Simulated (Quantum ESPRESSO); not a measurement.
# Which axis? Three views of BN

BN in the hexagonal space group P6₃/mmc, with a = 2.510 Å and c = 6.437 Å. Cell and atoms were relaxed with vdW-DF in Quantum ESPRESSO.

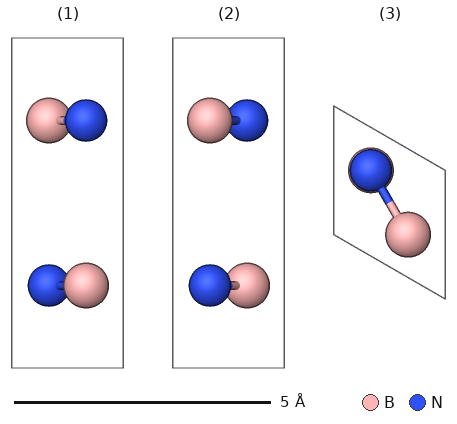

## Read from the plot

1. Which panel looks down c?

## Answers

1. Panel (3). Down c the outline of a hexagonal cell is a rhombus with angles of 60° and 120°, 2.51 Å on a side. The other two show rectangles of 2.17 by 6.44 Å, since a and b make an angle of 120° and so one of them is seen foreshortened.

Atoms that lie behind one another merge in such a view: the 4 balls drawn show at 4 places down a, 4 places down b and 2 places down c.

Measured cost: 48 s on 8 MPI ranks of Arm Neoverse V1, shared host (Quantum ESPRESSO's pw.x, cell relaxation, vdW-DF-cx, BN, 4 atoms, k-mesh 9×9×4, cutoff 612.3 eV).

[This study's Quantum ESPRESSO runs used version 7.5.]
